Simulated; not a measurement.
## TaN: single-point calculation

- system: TaN (Fm-3m, 2 atoms in the cell)
- method: DFT, PBEsol, paw_fr, spin-orbit coupling

The structure derives from an entry of the Crystallography Open Database.

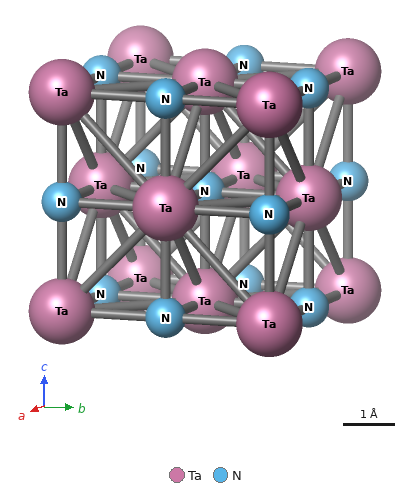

Fig. 1: The input geometry (ball-and-stick view of the cell 4 times as large as that of the calculation, set on its symmetry axes, seen slightly off an axis). Near neighbours in the crystal (not all of them lie inside the picture): Ta has 6 N at 2.21 Å and 12 Ta at 3.12 Å; N has 6 Ta at 2.21 Å.

Key numbers

```csv
quantity,value
outcome,converged
space group (tolerance 0.01 Å),Fm-3m (225)
electrons treated,18
free energy,−10209.1326 eV
Fermi energy,21.211 eV
gap on the k-point mesh,none (metallic)
net moment of the cell,0.00 μB
integrated absolute moment,0.00 μB
pressure,−9.52 GPa
largest force (length of the vector),under 0.001 eV/Å
hardware,"2 threads of Intel Xeon (Sapphire Rapids), 32 GiB of memory available, shared host"
wall time,9.3 s (CPU time 18 s)
peak memory,0.55 GiB
```

Settings chosen away from the usual ones: hamiltonian.xc set to pbesol (from pbe); hamiltonian.pseudopotentials set to {"kind": "paw_fr"}; magnetization set to {"noncollinear": true, "spin_orbit": true}; basis.ecutwfc removed. The cell is under a tension of 9.5 GPa at this level, so it is not at its equilibrium volume.

The input
```yaml
crystal:
  lattice:
    - [0.0, 2.208626417, 2.208626417]
    - [2.208626417, 0.0, 2.208626417]
    - [2.208626417, 2.208626417, 0.0]
  atoms:
    - { symbol: Ta, position: [0.0, 0.0, 0.0] }
    - { symbol: "N", position: [0.5, 0.5, 0.5] }
kpoints:
  mp_grid: { grid: [16, 16, 16] }
hamiltonian:
  xc: pbesol
  pseudopotentials: { kind: paw_fr }
scf:
  occupations: { method: gaussian, width: 0.1 }
output:
  forces: true
  eigenvalues: true
  stress: true
magnetization:
  noncollinear: true
  spin_orbit: true
```

Launched with:
```bash
dft run input.yaml --threads 2 --pin off --max-ram 5120MiB --backend cpu --events-out ev --progress --plain --runs-dir out
```

What the program printed
```
Engine: dft, x86_64-unknown-linux-gnu
Pseudopotentials: kind: paw_fr
Pseudopotential: Ta, paw_fr, valence charge 13, recommended cutoff 420 eV (normal), Ta.paw#standard-fr
Pseudopotential: N, paw_fr, valence charge 5, recommended cutoff 420 eV (normal), N.paw#standard-fr
Functional definition: PBEsol
  exchange = pbesol_x
  correlation = pbesol_c
non-collinear run that drives no moment, with spin-orbit: no starting moment large enough to seed its density (crystal.atoms[].spin), no starting occupations that ask for one, no magnetisation constraint and no magnetic field, so the semilocal B_xc is pinned to zero
Crystal: 2 atoms, lattice volume = 21.547 Å³
Basis set: ecut = 420 eV, 411 PW (Γ), exchange–correlation on 48×48×48 points (8 copies of the dense FFT grid, shifted against one another)
Bands: 26, of which v1, the nominal top of the filled ones, is band 18 counted from 1 (17 counted from 0)
Symmetry: 48 space group operations + 48 with time reversal
Magnetic group: BNS 225.117 (UNI 1619), of the structure as read, at distance tolerance 2.8e-5 Å
k-points: 145 of 4096
Projection manifold: j_resolved (fully-relativistic pseudo-atomic orbitals)
Non-local potential: Ta, projectors of the file, l = 0: 3, l = 1: 4, l = 2: 4, l = 3: 2
Non-local potential: N, projectors of the file, l = 0: 2, l = 1: 4, l = 2: 2
PAW form: soft (Blöchl's): semilocal exchange-correlation on the pseudo side does not see the compensation charge
PAW frozen core: Ta, regenerated for the run's functional, and the local potential with it (the file was generated under x = pbe(κ = 0.804, μ = 0.2195149727645171), c = pbe(β = 0.06672455060314922))
PAW frozen core: N, regenerated for the run's functional, and the local potential with it (the file was generated under x = pbe(κ = 0.804, μ = 0.2195149727645171), c = pbe(β = 0.06672455060314922))
PAW one-centre angular grid: Ta, 590 points (default); XC on 64 Gauss nodes
PAW one-centre angular grid: N, 110 points (default); XC on 64 Gauss nodes
Initial density: superposition of atomic densities (chi_scale 0.1, normalization cell, long waves kept (reshape's long-wave potential 0.00 eV rms))
Initial wavefunctions: pseudopotential atomic-orbital guess
Functional: x = pbesol(κ = 0.804, μ = 0.12345679012345678), c = pbesol(β = 0.046)
SCF iter   1: F=—  HF=-10209.185187 eV  |F-HF|=—  |Δ(HF+E_count)|=         —  Δρ=4.47e-2  dr2=3.95e-1  dr2_m=0.00e0 (ungated)  ethr=3.10e-3  |M|=0.00e0 ∫|m|=0.00e0 μB  |m|>n=0.0e0 m-floor=0.0e0 τ_xc=0.0e0  β_m=0.30  ⟨swp⟩=5.9  Hψ=20667  notcnv=0  defer=368
automatic band count: the SCF goes on with 34 bands, as 26 were too few: the levels above may hold too much charge
preconditioner: auto → none  [metal: Δε(μ)=0.017 eV  Ē_g=15.596 eV  σ=0.100 eV  W_gap=0.09  n_scr=8 (ndim 8)  ℏωp=25.3 eV  f_vac=0.000  D(μ)=1.05/eV (n_scr^D=14)  sad-step TF]
SCF iter   2: F=—  HF=-10209.139112 eV  |F-HF|=—  |Δ(HF+E_count)|=   4.61e-2  Δρ=3.10e-2  dr2=1.38e-1  dr2_m=0.00e0 (ungated)  ethr=2.20e-3  |M|=0.00e0 ∫|m|=0.00e0 μB  |m|>n=0.0e0 m-floor=0.0e0 τ_xc=0.0e0  β_m=0.54  ⟨swp⟩=1.3  Hψ=3102  notcnv=0  defer=848
SCF iter   3: F=—  HF=-10209.134990 eV  |F-HF|=—  |Δ(HF+E_count)|=   4.12e-3  Δρ=8.81e-3  dr2=1.50e-2  dr2_m=0.00e0 (ungated)  ethr=7.66e-4  |M|=0.00e0 ∫|m|=0.00e0 μB  |m|>n=0.0e0 m-floor=0.0e0 τ_xc=0.0e0  β_m=0.56  ⟨swp⟩=2.0  Hψ=2448  notcnv=0  defer=1162
SCF iter   4: F=—  HF=-10209.132601 eV  |F-HF|=—  |Δ(HF+E_count)|=   2.39e-3  Δρ=1.28e-3  dr2=1.52e-4  dr2_m=0.00e0 (ungated)  ethr=8.35e-5  |M|=0.00e0 ∫|m|=0.00e0 μB  |m|>n=0.0e0 m-floor=0.0e0 τ_xc=0.0e0  β_m=0.68  ⟨swp⟩=2.1  Hψ=2394  notcnv=0  defer=1162
SCF iter   5: F=—  HF=-10209.132615 eV  |F-HF|=—  |Δ(HF+E_count)|=   1.37e-5  Δρ=1.24e-4  dr2=1.09e-6  dr2_m=0.00e0 (ungated)  ethr=8.42e-7  |M|=0.00e0 ∫|m|=0.00e0 μB  |m|>n=0.0e0 m-floor=0.0e0 τ_xc=0.0e0  β_m=0.69  ⟨swp⟩=2.2  Hψ=2788  notcnv=0  defer=1174
SCF iter   6: F=—  HF=-10209.132615 eV  |F-HF|=—  |Δ(HF+E_count)|=   3.68e-7  Δρ=2.76e-5  dr2=3.90e-8  dr2_m=0.00e0 (ungated)  ethr=5.56e-10  |M|=0.00e0 ∫|m|=0.00e0 μB  |m|>n=0.0e0 m-floor=0.0e0 τ_xc=0.0e0  β_m=0.79  ⟨swp⟩=9.7  Hψ=13676  notcnv=0
SCF iter   7: F=-10209.132615 eV  HF=-10209.132615 eV  |F-HF|=3.25e-9  |Δ(HF+E_count)|=   2.10e-8  Δρ=3.96e-6  dr2=3.71e-9  dr2_m=0.00e0 (ungated)  ethr=2.17e-10  |M|=0.00e0 ∫|m|=0.00e0 μB  |m|>n=0.0e0 m-floor=0.0e0 τ_xc=0.0e0  ⟨swp⟩=2.0  Hψ=7008  notcnv=0
SCF 1 converged in 7 iterations: F = -10209.132615 eV  dr2 = 3.71e-9
  greatest PAW one-centre occupation: 1.000 electrons in one spin orbital (limit 2), on the Ta atom at site 0 (counted from 0), in its partial waves of l = 0
```

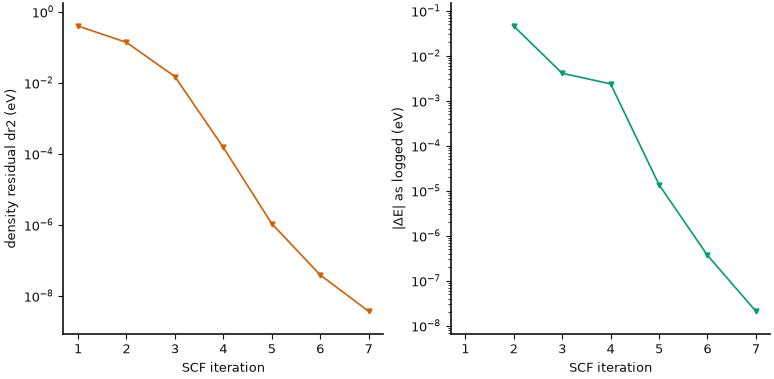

Fig. 2: Convergence of the self-consistent field: density residual dr2 and size of the energy change against the SCF iteration. The residual falls at every step.

```
SCF converged after 7 iterations
Magnetization: |M| = 0.0000 μB,  M = (+0.0000, +0.0000, +0.0000) μB
Absolute magnetization: 0.0000 μB (∫|m|)
  site 0: m = (+0.0000, +0.0000, +0.0000) μB, |m| = 0.0000 μB  (R = 0.91 Å)
  site 1: m = (+0.0000, +0.0000, +0.0000) μB, |m| = 0.0000 μB  (R = 0.91 Å)
Free energy (F): -10209.132615 eV
Harris-Foulkes:  -10209.132615 eV  (|F-HF|=3.25e-9)
Internal energy: -10209.126640 eV  (E = F + TS)
E sigma→0 (E₀):  -10209.129627 eV
Entropy (-TS):   -0.005976 eV (-2.988 meV/atom)
Fermi energy:    21.211346 eV
--- Per-component energies (eV) ---
  E_band       = -54.235072
  E_kinetic    = 499.275930
  E_local      = -593.956447  (includes V_loc(G=0)·N_el)
  E_nonlocal   = 59.226013
  E_hartree    = 198.392944
  E_xc         = -277.404522
  E_vxc        = -281.248057  (∫ρ·V_xc dr)
  E_paw        = -8414.237577  (= ΣΔE_a)
  E_vpaw       = -134.317782  (= ΣTr[D̂ρ^β])
  E_aug_tail   = 0.000144  (compensation charges beyond the density's cutoff)
  E_ewald      = -1680.669598
  E_core_change = 0.246475  (= ΣΔE_core)
  E_smearing   = -0.005976  (= −TS)
  E_closure    = 0.000000  (closes the sum)
  Σ components = -10209.132615   (vs F -10209.132615, Δ=0.00e0)
--- Forces (eV/Å), atoms counted from 1 ---
  atom   1  Ta    -0.00000000     0.00000000     0.00000000
  atom   2  N      0.00000000    -0.00000000     0.00000000
  max |Σ_I F_I| component: 1.35e-29 eV/Å
--- Stress (GPa, compression-positive) ---
       -9.518737      -0.000000       0.000000
       -0.000000      -9.518737      -0.000000
        0.000000      -0.000000      -9.518737
  P = ⅓ Tr σ = -9.5187 GPa (-95.187 kbar)
--- Band table (eV; the first three rows and the last of 145) ---
  k-point 0: bands = ["-48.0530", "-48.0530", "-20.8159", "-20.8159", "-11.9664", "-11.9664", "-11.9664", "-11.9664", "2.5486", "2.5486", "17.3210", "17.3210", "17.5286", "17.5286", "17.5286", "17.5286", "19.0049", "19.0049", "19.0049", "19.0049", "19.3803", "19.3803", "21.3270", "21.3270", "21.3270", "21.3270", "22.6417", "22.6417", "30.3576", "30.3576", "44.9057", "44.9057", "44.9057", "44.9057"]
  k-point 1: bands = ["-48.0509", "-48.0509", "-20.8231", "-20.8231", "-11.9971", "-11.9971", "-11.9700", "-11.9700", "2.6424", "2.6424", "16.9129", "16.9129", "17.1113", "17.1113", "17.1593", "17.1593", "19.1951", "19.1951", "19.2000", "19.2000", "19.5542", "19.5542", "21.7068", "21.7068", "21.7070", "21.7070", "22.9340", "22.9340", "30.6464", "30.6464", "42.9700", "42.9700", "44.3267", "44.3267"]
  k-point 2: bands = ["-48.0451", "-48.0451", "-20.8437", "-20.8437", "-12.0834", "-12.0834", "-11.9804", "-11.9804", "2.9132", "2.9132", "15.9095", "15.9095", "16.4149", "16.4149", "16.4287", "16.4287", "19.5264", "19.5264", "19.6020", "19.6020", "19.8946", "19.8946", "22.6331", "22.6331", "22.6411", "22.6411", "23.6765", "23.6765", "31.4464", "31.4464", "40.8102", "40.8102", "42.6326", "42.6326"]
  k-point 144: bands = ["-47.9812", "-47.9812", "-21.0586", "-21.0586", "-12.5804", "-12.5804", "-12.4241", "-12.4241", "4.4482", "4.4482", "13.8469", "13.8469", "14.1761", "14.1761", "14.7711", "14.7711", "20.9706", "20.9706", "21.1133", "21.1133", "24.5855", "24.5855", "25.4267", "25.4267", "25.6748", "25.6748", "30.9553", "30.9553", "32.5850", "32.5850", "33.1753", "33.1753", "36.1401", "36.1401"]
```
